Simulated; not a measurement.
**Li3Mg(100) (Pm-3m bulk, the cell from a database of computed structures, not from a measurement, 6 atomic planes (those closer than 0.6 Å count as one), 11 Å, LiMg-terminated): images, spectra and barriers**

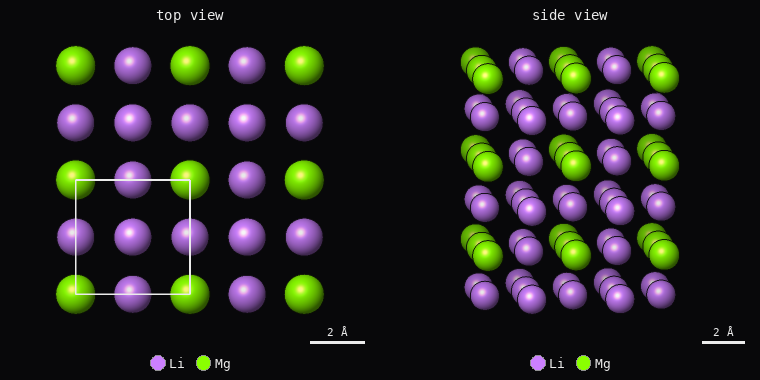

The relaxed structure from above and from the side.

These are results of an electronic-structure code, DFT PBE, scalar-relativistic, plane waves, PAW, not measurements. Cutoff 420 eV, 17 × 17 k-points, Gaussian smearing 0.1 eV, dipole correction. The slab is a cut without reconstruction beyond its cell, at the source's lattice constants, with its lower half held fixed and the rest relaxed. No spin polarisation. The run couldn't confirm all of its levels under its output density. The run warns that the functional's potential is rough in the thin density of the vacuum, where the tip is; weak contrasts and barriers may feel it.

The STM signal is simulated in the Tersoff–Hamann approximation. Bias windows are sharp sums over the levels of the k mesh.

The calculation's input:

```yaml
crystal:
  lattice:
    - [4.30344196, 0.0, 0.0]
    - [0.0, 4.30344196, 0.0]
    - [0.0, 0.0, 27.7586050176]
  atoms:
    - { symbol: Li, position: [0.5, 0.0, 0.306211353] }
    - { symbol: Li, position: [0.0, 0.5, 0.306211353] }
    - { symbol: Li, position: [0.5, 0.5, 0.3837268159] }
    - { symbol: Mg, position: [0.0, 0.0, 0.3837268159] }
    - { symbol: Li, position: [0.5, 0.0, 0.4612422685] }
    - { symbol: Li, position: [0.0, 0.5, 0.4612422685] }
    - { symbol: Li, position: [0.5, 0.5, 0.5417960167] }
    - { symbol: Mg, position: [0.0, 0.0, 0.5408840218] }
    - { symbol: Li, position: [0.5, 0.0, 0.6212083947] }
    - { symbol: Li, position: [0.0, 0.5, 0.6212083947] }
    - { symbol: Li, position: [0.5, 0.5, 0.7024184178] }
    - { symbol: Mg, position: [0.0, 0.0, 0.6956074598] }
basis:
  ecutwfc: 420.0
  fft_grid_basis: typed
kpoints:
  mp_grid: { grid: [17, 17, 1] }
hamiltonian:
  xc: pbe
  pseudopotentials: { kind: paw }
scf:
  occupations: { method: gaussian, width: 0.1 }
output:
  forces: true
  eigenvalues: true
  band_densities:
    - { e_range: [-2.0, -1.0] }
    - { e_range: [-1.0, -0.5] }
    - { e_range: [-0.5, -0.25] }
    - { e_range: [-0.25, 0.0] }
    - { e_range: [0.0, 0.25] }
    - { e_range: [0.25, 0.5] }
    - { e_range: [0.5, 1.0] }
    - { e_range: [1.0, 1.5] }
  band_residual_tolerance: 1.0e-05
  write_potential: true
  elf: true
  write_density: true
  volumetric_format: npy
efield:
  axis: 3
  dipole_correction: true
  ramp_width: 0.04
checkpoint:
  read: start.run
  write: ck
  compress: false
  write_wavefunctions: false
  write_every: 100000
```

Command:

```sh
dft run input.yaml --threads 1 --pin off --max-ram 2211MiB --backend cpu --events-out ev --progress --plain --runs-dir out
```

This last single point, started from the relaxation's saved density, took 2.6 min on 1 thread of Arm Neoverse V1 (shared host), peak memory 0.96 GiB.

### 1. One image

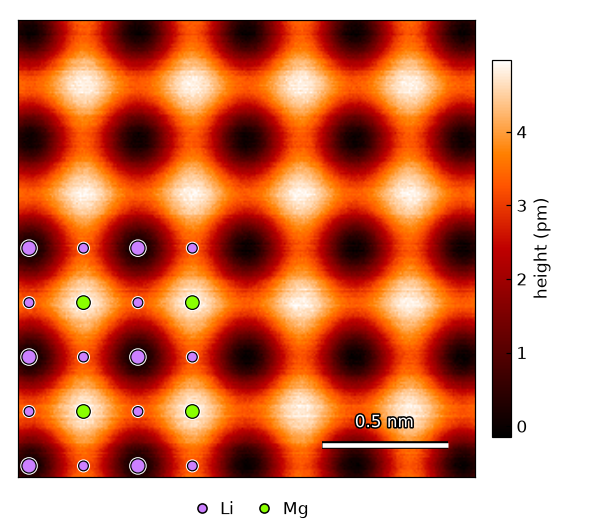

Constant-current image at a set point of 3.8 × 10⁻⁶ e/Å³ of this surface, sample bias −0.25 V. The atoms seen from above are drawn over one corner (deeper ones smaller). Noise was added to mimic a scan.

Q: What lies under the maxima and minima of this image?

A: The brightest spots lie over the top Mg atoms; the darkest points are over the top Li atoms. The corrugation is 5 pm at a mean tip height of 5.0 Å. So weak a contrast (5 pm) depends on the k-mesh and on the tip.

### 2. Approach curves

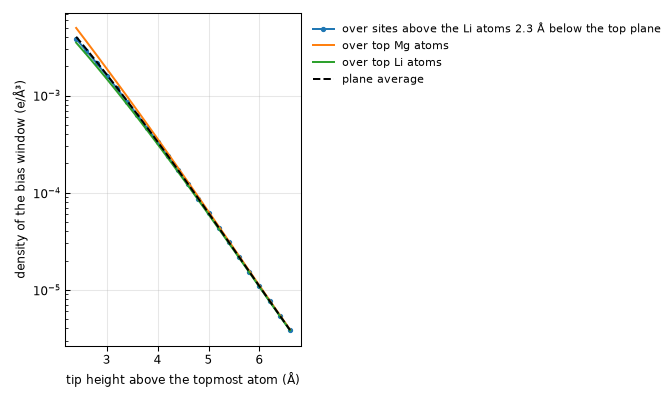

Approach curves over this surface at a sample bias of +1.00 V.

Q: How fast does the current decay, and what apparent barrier height does that imply?

A: Near 4 Å the plane average falls as exp(−1.65 z/Å), a factor of 5.2 per ångström, which gives an apparent barrier of 2.6 eV (0.952 eV Å² times the slope squared). The vacuum level lies 3.29 eV above zero bias. The upper edge of the window lies 2.29 eV under it. The curve is still bending at 4 Å, since the potential hasn't yet risen to the vacuum level: further out the slope reaches 1.73 per Å, an apparent barrier of 2.9 eV. That far value is above 2.29 eV. At 4 Å the 0.50 eV of states nearest the upper edge carry 60 % of the density.

### 3. Barrier map

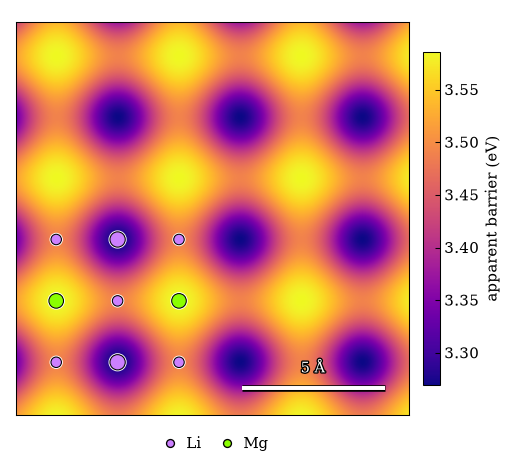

Map of the apparent barrier height, 0.952 eV Å² × (d ln I/dz)², 3.8 Å above this surface at −0.25 V; lighter colours are higher.

Q: Where is the apparent barrier highest and lowest, and over what range?

A: It is highest, 3.6 eV, over the top Mg atoms, and lowest, 3.3 eV, over the top Li atoms. The vacuum level lies 3.29 eV above zero bias.
